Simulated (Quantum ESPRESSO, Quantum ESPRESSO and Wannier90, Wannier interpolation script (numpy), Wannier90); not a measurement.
# Pt: spin Hall conductivity from Wannier functions

Wanted: a Wannier model of Pt with spin–orbit coupling and its spin Hall conductivity.

Program: Quantum ESPRESSO and Wannier90. Level of theory: PBE, plane waves, spinors with spin–orbit coupling; Wannier interpolation. Results are calculated unless marked as measured.

**1. The structure**

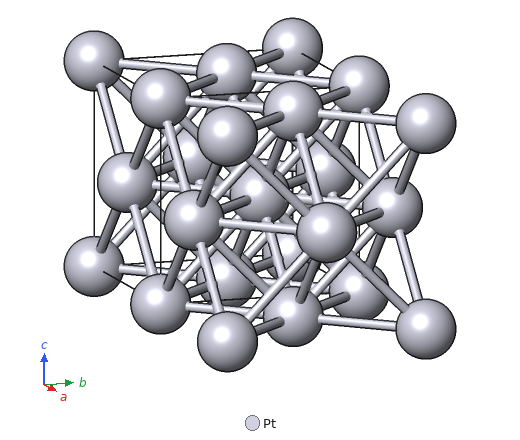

Start, viewed slightly off an axis; platinum light grey. 2×1×1 cells are drawn. This picture shows the conventional cell, with its axes. Some periodic images of atoms are drawn too.

The cell is taken from the Crystallography Open Database. 

**2. Self-consistent run**

Without spin–orbit coupling the spin Hall conductivity of a non-magnetic crystal vanishes, so the run uses two-component states. It also sets the energy scale for the windows of the Wannier step.

scf.in

```
&control
  calculation = 'scf', prefix = 'w', outdir = './tmp', pseudo_dir = './pseudo'
/
&system
  ibrav = 0, nat = 1, ntyp = 1
  ecutwfc = 71
  occupations = 'smearing', smearing = 'fd', degauss = 0.003675
  nbnd = 29
  noncolin = .true., lspinorb = .true.
/
&electrons
  conv_thr = 1e-09, mixing_beta = 0.4, mixing_mode = 'plain', electron_maxstep = 100
/
CELL_PARAMETERS angstrom
 0.00000000 1.96090000 1.96090000
 1.96090000 0.00000000 1.96090000
 1.96090000 1.96090000 0.00000000
ATOMIC_SPECIES
 Pt 1.0 Pt.upf
ATOMIC_POSITIONS crystal
 Pt 0.00000000 0.00000000 0.00000000
K_POINTS automatic
 9 9 9 0 0 0
```

On the command line:

```bash
$ OMP_NUM_THREADS=1 mpirun -n 4 pw.x -nk 4 -in scf.in > scf.out
```

The log of the run:

```text
[excerpt: banner, timings and solver notes left out]
Program PWSCF v.7.5 starts
     bravais-lattice index     =            0
     lattice parameter (alat)  =       5.2405  a.u.
     unit-cell volume          =     101.7637 (a.u.)^3
     number of atoms/cell      =            1
     number of atomic types    =            1
     number of electrons       =        18.00
     number of Kohn-Sham states=           29
     kinetic-energy cutoff     =      71.0000  Ry
     charge density cutoff     =     284.0000  Ry
     scf convergence threshold =      1.0E-09
     mixing beta               =       0.4000
     number of iterations used =            8  plain     mixing
     Exchange-correlation= PBE
                           (   1   4   3   4   0   0   0)
     Non magnetic calculation with spin-orbit
     celldm(1)=   5.240459  celldm(2)=   0.000000  celldm(3)=   0.000000
     celldm(4)=   0.000000  celldm(5)=   0.000000  celldm(6)=   0.000000
     crystal axes: (cart. coord. in units of alat)
               a(1) = (   0.000000   0.707107   0.707107 )
               a(2) = (   0.707107   0.000000   0.707107 )
               a(3) = (   0.707107   0.707107   0.000000 )
     reciprocal axes: (cart. coord. in units 2 pi/alat)
               b(1) = ( -0.707107  0.707107  0.707107 )
               b(2) = (  0.707107 -0.707107  0.707107 )
               b(3) = (  0.707107  0.707107 -0.707107 )
     PseudoPot. # 1 for Pt read from file:
     ./pseudo/Pt.upf
     Pseudo is Norm-conserving + core correction, Zval = 18.0
     Generated using ONCVPSP code by D. R. Hamann
     atomic species   valence    mass     pseudopotential
     Pt               18.00     1.00000     Pt( 1.00)
     48 Sym. Ops., with inversion, found
   Cartesian axes
     site n.     atom                  positions (alat units)
         1        Pt     tau(   1) = (   0.0000000   0.0000000   0.0000000  )
     number of k points=    35  Fermi-Dirac smearing, width (Ry)=  0.0037
                       cart. coord. in units 2pi/alat
        k(    1) = (   0.0000000   0.0000000   0.0000000), wk =   0.0013717
        k(    2) = (   0.0785674   0.0785674  -0.0785674), wk =   0.0109739
        k(    3) = (   0.1571348   0.1571348  -0.1571348), wk =   0.0109739
        k(    4) = (   0.2357023   0.2357023  -0.2357023), wk =   0.0109739
        k(    5) = (   0.3142697   0.3142697  -0.3142697), wk =   0.0109739
        k(    6) = (   0.1571348   0.0000000  -0.0000000), wk =   0.0082305
        k(    7) = (   0.2357023   0.0785674  -0.0785674), wk =   0.0329218
        k(    8) = (   0.3142697   0.1571348  -0.1571348), wk =   0.0329218
[... cut ...]
    23.4313  23.4313  28.6212  28.6212  30.4259  30.4259  35.0942  35.0942
    38.4396  38.4396  44.0236  44.0236  48.9180
          k = 0.0000-0.3143 0.4714 (  1032 PWs)   bands (ev):
   -74.7208 -74.7208 -40.0274 -40.0274 -25.1942 -25.1942 -25.0058 -25.0058
    18.2428  18.2428  18.5507  18.5507  18.8060  18.8060  21.6287  21.6287
    22.7005  22.7005  26.5283  26.5283  33.3897  33.3897  35.1050  35.1050
    39.8286  39.8286  44.7817  44.7817  46.8762
          k =-0.0786-0.5500 0.7071 (  1037 PWs)   bands (ev):
   -74.7155 -74.7155 -40.0436 -40.0436 -25.2369 -25.2369 -25.0423 -25.0423
    16.9907  16.9907  17.3681  17.3681  21.3139  21.3139  22.9728  22.9728
    24.0002  24.0002  27.0942  27.0942  32.2784  32.2784  34.6332  34.6332
    36.2151  36.2151  45.5992  45.5992  46.6253
          k =-0.0000-0.4714 0.6285 (  1022 PWs)   bands (ev):
   -74.7145 -74.7145 -40.0458 -40.0458 -25.2258 -25.2258 -25.0674 -25.0674
    17.3917  17.3917  17.9438  17.9438  20.3898  20.3898  22.2450  22.2450
    23.9578  23.9578  29.6783  29.6783  30.4554  30.4554  33.6124  33.6124
    36.5976  36.5976  45.5069  45.5069  49.4217
          k =-0.0786-0.3928 0.7071 (  1033 PWs)   bands (ev):
   -74.7150 -74.7150 -40.0448 -40.0448 -25.2109 -25.2109 -25.0773 -25.0773
    17.8753  17.8753  18.5177  18.5177  19.2476  19.2476  21.8513  21.8513
    23.9264  23.9264  29.2523  29.2523  31.9295  31.9295  33.0580  33.0580
    36.3909  36.3909  47.1984  47.1984  47.5278
     the Fermi energy is    23.6483 ev
!    total energy              =    -261.62955407 Ry
     estimated scf accuracy    <          1.2E-11 Ry
     smearing contrib. (-TS)   =      -0.00080940 Ry
     internal energy E=F+TS    =    -261.62874467 Ry
     The total energy is F=E-TS. E is the sum of the following terms:
     one-electron contribution =     -51.50078230 Ry
     hartree contribution      =      38.03059165 Ry
     xc contribution           =     -47.71736222 Ry
     ewald contribution        =    -200.44119181 Ry
     convergence has been achieved in   8 iterations
     XML data file, charge density, pseudopotentials, collected wavefunctions
     Called by init_run:
     Called by electrons:
     Called by c_bands:
     Called by *egterg:
     Called by h_psi:
                                        0.00s GPU  (     305 calls)
     General routines
     Parallel routines
=------------------------------------------------------------------------------=
   JOB DONE.
=------------------------------------------------------------------------------=
=------------------------------------------------------------------------------=
   JOB DONE.
=------------------------------------------------------------------------------=
```

Wall time 5.7 s (4 MPI ranks of Intel Xeon 6975P-C (Granite Rapids), shared host); 22 s of CPU time.

Numbers from this step:

```yaml
fermi_energy: 23.65 eV
```

The run, held to time reversal, converged; its Fermi energy lies at 23.65 eV on this program's zero.

**3. Reference path**

A path that lies mostly off the mesh serves as the test of the interpolation.

bands.in

```
&control
  calculation = 'bands', prefix = 'w', outdir = './tmp', pseudo_dir = './pseudo', verbosity = 'low'
/
&system
  ibrav = 0, nat = 1, ntyp = 1
  ecutwfc = 71
  occupations = 'smearing', smearing = 'fd', degauss = 0.003675
  nbnd = 29
  noncolin = .true., lspinorb = .true.
/
&electrons
  conv_thr = 1e-09, mixing_beta = 0.4, mixing_mode = 'plain', electron_maxstep = 100, diago_full_acc = .true.
/
CELL_PARAMETERS angstrom
 0.00000000 1.96090000 1.96090000
 1.96090000 0.00000000 1.96090000
 1.96090000 1.96090000 0.00000000
ATOMIC_SPECIES
 Pt 1.0 Pt.upf
ATOMIC_POSITIONS crystal
 Pt 0.00000000 0.00000000 0.00000000
K_POINTS crystal_b
6
 0.00000000 0.00000000 0.00000000 10
 0.50000000 0.00000000 0.50000000 10
 0.62500000 0.25000000 0.62500000 10
 0.37500000 0.37500000 0.75000000 10
 0.00000000 0.00000000 0.00000000 10
 0.50000000 0.50000000 0.50000000 10
```

On the command line:

```bash
$ OMP_NUM_THREADS=1 mpirun -n 4 pw.x -nk 4 -in bands.in > bands.out
```

The log of the run:

```text
[excerpt: banner, timings and solver notes left out]
[banner, memory and clock lines left out]
     bravais-lattice index     =            0
     lattice parameter (alat)  =       5.2405  a.u.
     unit-cell volume          =     101.7637 (a.u.)^3
     number of atoms/cell      =            1
     number of atomic types    =            1
     number of electrons       =        18.00
     number of Kohn-Sham states=           29
     kinetic-energy cutoff     =      71.0000  Ry
     charge density cutoff     =     284.0000  Ry
     Exchange-correlation= PBE
[...]
23.3482  23.3482  23.9296  23.9296  30.1120  30.1120  37.8634  37.8634
    42.0143  42.0143  43.3536  43.3536  51.2056
          k = 0.3536 0.3536 0.3536 (  1056 PWs)   bands (ev):
   -74.7256 -74.7256 -40.0146 -40.0146 -25.2410 -25.2410 -24.8869 -24.8869
    16.2213  16.2213  19.1885  19.1885  20.1902  20.1902  22.9791  22.9791
    23.3682  23.3682  24.0214  24.0214  29.5376  29.5376  37.7526  37.7526
    41.7777  41.7777  43.1145  43.1145  51.4861
     XML data file, pseudopotentials, collected wavefunctions
                                        0.00s GPU  (     396 calls)
                                        0.00s GPU  (     396 calls)
```

Elapsed: 5.2 s, on 4 MPI ranks.

**4. Non-self-consistent run**

This interface needs every point of a uniform mesh, without symmetry, and many empty states for the outer window.

nscf.in

```
&control
  calculation = 'nscf', prefix = 'w', outdir = './tmp', pseudo_dir = './pseudo', verbosity = 'low'
/
&system
  ibrav = 0, nat = 1, ntyp = 1
  ecutwfc = 71
  occupations = 'smearing', smearing = 'fd', degauss = 0.003675
  nbnd = 46
  noncolin = .true., lspinorb = .true.
  nosym = .true., noinv = .true.
/
&electrons
  conv_thr = 1e-09, mixing_beta = 0.4, mixing_mode = 'plain', electron_maxstep = 100, diago_full_acc = .true.
/
CELL_PARAMETERS angstrom
 0.00000000 1.96090000 1.96090000
 1.96090000 0.00000000 1.96090000
 1.96090000 1.96090000 0.00000000
ATOMIC_SPECIES
 Pt 1.0 Pt.upf
ATOMIC_POSITIONS crystal
 Pt 0.00000000 0.00000000 0.00000000
K_POINTS crystal
216
 0.0000000000 0.0000000000 0.0000000000 0.00462963
 0.0000000000 0.0000000000 0.1666666667 0.00462963
 0.0000000000 0.0000000000 0.3333333333 0.00462963
 ... (the rest of the uniform mesh)
```

On the command line:

```bash
$ OMP_NUM_THREADS=1 mpirun -n 4 pw.x -nk 4 -in nscf.in > nscf.out
```

The log of the run:

```text
[excerpt: banner, timings and solver notes left out]
[banner, memory and clock lines left out]
     bravais-lattice index     =            0
     lattice parameter (alat)  =       5.2405  a.u.
     unit-cell volume          =     101.7637 (a.u.)^3
     number of atoms/cell      =            1
     number of atomic types    =            1
     number of electrons       =        18.00
     number of Kohn-Sham states=           46
     kinetic-energy cutoff     =      71.0000  Ry
     charge density cutoff     =     284.0000  Ry
[...]
Dense  grid:     8291 G-vectors     FFT dimensions: (  30,  30,  30)
     The potential is recalculated from file :
     ./tmp/w.save/charge-density
     Starting wfcs are   20 randomized atomic wfcs +   26 random wfcs
     Band Structure Calculation
     End of band structure calculation
     Number of k-points >= 100: set verbosity='high' to print the bands.
     the Fermi energy is    23.6476 ev
     (compare with:    23.6483 eV, computed in scf)
     XML data file, pseudopotentials, collected wavefunctions
                                        0.00s GPU  (    1792 calls)
                                        0.00s GPU  (    1792 calls)
```

The job ended after 34 s (4 MPI ranks).

**5. The interface to Wannier90**

Overlaps between neighbouring points give spreads and the position operator; the spin matrices serve the spin current.

pw2wan.in

```
&inputpp
  outdir = './tmp', prefix = 'w', seedname = 'w'
  write_mmn = .true., write_amn = .true., write_spn = .true., spn_formatted = .true.
/
```

On the command line:

```bash
$ OMP_NUM_THREADS=1 mpirun -n 4 pw2wannier90.x -in pw2wan.in > pw2wannier90.out
```

The log of the run:

```text
[excerpt: banner, timings and solver notes left out]
[banner, memory and clock lines left out]
     Reading nscf_save data
     ./tmp/w.save/
     IMPORTANT: XC functional enforced from input :
     Exchange-correlation= PBE
                           (   1   4   3   4   0   0   0)
     Any further DFT definition will be discarded
     Please, verify this is what you really want
     Reading collected, re-writing distributed wavefunctions
      Spin CASE ( non-collinear )
  Wannier mode is: standalone
  -----------------
  *** Reading nnkp
  -----------------
[...]
0.000000    0.000000    0.000000  1  1  1    1.000000
[... cut ...]
  *** Compute  A projections
  Number of local k points =      216
  AMN calculated
  ---------------
  *** Compute  M
  ---------------
  Number of local k points =      216
  MMN calculated
  ------------------
  *** Compute  Spin
  ------------------
  Number of local k points =      216
  SPIN calculated
  *** Orbital terms are not computed
  *** SHC terms are not computed
  ----------------
  *** Write bands
  ----------------
  *** Plot info is not printed
  *** Parity info is not printed
  ------------
  *** Stop pp
  ------------
     Internal routines:
     Internal routines:
```

It took 11 s on 4 MPI ranks.

**6. Wannier90**

Wannier90 first disentangles the subspace, then fixes the gauge.

w.win

```
num_wann = 18
num_bands = 38
exclude_bands = 1-8
dis_win_max = 64.78
dis_froz_max = 26.65
dis_num_iter = 200
dis_conv_tol = 1e-7
dis_mix_ratio = 0.8
num_iter = 200
conv_tol = 1e-6
conv_window = 4
num_print_cycles = 50
guiding_centres = true
spinors = true
spn_formatted = true
write_u_matrices = true
begin projections
f=0.000000,0.000000,0.000000:s;p;d
end projections
begin unit_cell_cart
ang
 0.00000000 1.96090000 1.96090000
 1.96090000 0.00000000 1.96090000
 1.96090000 1.96090000 0.00000000
end unit_cell_cart
begin atoms_frac
Pt 0.00000000 0.00000000 0.00000000
end atoms_frac
mp_grid = 6 6 6
begin kpoints
 0.0000000000 0.0000000000 0.0000000000
 0.0000000000 0.0000000000 0.1666666667
 0.0000000000 0.0000000000 0.3333333333
 ... (the rest of the uniform mesh)
end kpoints
```

On the command line:

```bash
$ OMP_NUM_THREADS=1 mpirun -n 4 wannier90.x w > wannier90.out
```

The log of the run:

```text
[excerpt: banners, tables of k-points and intermediate centres left out]
                                    SYSTEM
                                    ------
                              Lattice Vectors (Ang)
                    a_1     0.000000   1.960900   1.960900
                    a_2     1.960900   0.000000   1.960900
                    a_3     1.960900   1.960900   0.000000
                   Unit Cell Volume:      15.07983  (Ang^3)
                        Reciprocal-Space Vectors (Ang^-1)
                    b_1    -1.602118   1.602118   1.602118
                    b_2     1.602118  -1.602118   1.602118
                    b_3     1.602118   1.602118  -1.602118
 *----------------------------------------------------------------------------*
 |   Site       Fractional Coordinate          Cartesian Coordinate (Ang)     |
 +----------------------------------------------------------------------------+
 | pt   1   0.00000   0.00000   0.00000   |    0.00000   0.00000   0.00000    |
 *----------------------------------------------------------------------------*
                                ------------
                                K-POINT GRID
                                ------------
             Grid size =  6 x  6 x  6      Total points =  216
 *---------------------------------- MAIN ------------------------------------*
 |  Number of Wannier Functions               :                18             |
 |  Number of Objective Wannier Functions     :                18             |
 |  Number of input Bloch states              :                38             |
 |  Output verbosity (1=low, 5=high)          :                 1             |
[... cut ...]
[... further iterations ...]
             <<<      Delta < 1.000E-07  over  3 iterations     >>>
             <<< Disentanglement convergence criteria satisfied >>>
        Final Omega_I    14.10044165 (Ang^2)
 +----------------------------------------------------------------------------+
 Writing checkpoint file w.chk... done
 *------------------------------- WANNIERISE ---------------------------------*
[... further iterations ...]
 +--------------------------------------------------------------------+<-- CONV
 Initial State
      0     0.243E+02     0.0000000000       24.2621679927       1.26  <-- CONV
      1    -0.130E+01     0.3479343788       22.9634522562       1.28  <-- CONV
             <<<     Delta < 1.000E-06  over  4 iterations     >>>
             <<< Wannierisation convergence criteria satisfied >>>
 Final State
  WF centre and spread    1  ( -0.000000, -0.000000, -0.000000 )     1.57288068
  WF centre and spread    2  ( -0.000000,  0.000000,  0.000000 )     1.57288068
  WF centre and spread    3  ( -0.000000, -0.000000,  0.000000 )     1.94939297
  WF centre and spread    4  ( -0.000000,  0.000000, -0.000000 )     1.94939297
  WF centre and spread    5  (  0.000000, -0.000000, -0.000000 )     1.94945400
  WF centre and spread    6  (  0.000000, -0.000000, -0.000000 )     1.94945400
  WF centre and spread    7  (  0.000000,  0.000000, -0.000000 )     1.94945400
  WF centre and spread    8  (  0.000000, -0.000000, -0.000000 )     1.94945400
  WF centre and spread    9  ( -0.000000, -0.000000, -0.000000 )     0.82028352
  WF centre and spread   10  ( -0.000000,  0.000000,  0.000000 )     0.82028352
  WF centre and spread   11  ( -0.000000, -0.000000,  0.000000 )     0.79707320
  WF centre and spread   12  (  0.000000,  0.000000,  0.000000 )     0.79707320
  WF centre and spread   13  (  0.000000, -0.000000,  0.000000 )     0.79707320
  WF centre and spread   14  (  0.000000, -0.000000, -0.000000 )     0.79707320
  WF centre and spread   15  ( -0.000000, -0.000000, -0.000000 )     0.82028376
  WF centre and spread   16  ( -0.000000,  0.000000, -0.000000 )     0.82028376
  WF centre and spread   17  ( -0.000000,  0.000000,  0.000000 )     0.79707287
  WF centre and spread   18  (  0.000000,  0.000000,  0.000000 )     0.79707287
  Sum of centres and spreads (  0.000000, -0.000000, -0.000000 )    22.90593639
         Spreads (Ang^2)       Omega I      =    14.100441649
        ================       Omega D      =     0.000645338
                               Omega OD     =     8.804849402
    Final Spread (Ang^2)       Omega Total  =    22.905936389
 Writing checkpoint file w.chk... done
 *---------------------------------------------------------------------------*
 |                               PLOTTING                                    |
 *---------------------------------------------------------------------------*
 *===========================================================================*
 *===========================================================================*
 All done: wannier90 exiting
```

Read from the output:

| Item | Value |
| --- | --- |
| gauge-invariant spread | 14.10 Å² |
| diagonal spread | 6.45e-4 Å² |
| off-diagonal spread | 8.805 Å² |
| total spread | 22.91 Å² |

(Continued in part 2 of 2.)

[Logs and program files are shortened in this print: banners, set-up blocks, solver, clock and traceback lines can be left out without a mark of their own.]

[Logs are printed without paths, hosts, clocks, repeated set-up lines and the standing remarks that a program may print on its own settings, such as how far it seeks lower states.]

[Hosts, paths, dates, database ids (printed as entryN), source tags and the programs' standing remarks are cut or masked in the printed files.]

[Where a cell is said to come from a database of computed structures, the database is the Materials Project.]

[Lattice constants of own cells that a recipe calls measured were typed without a cited source.]
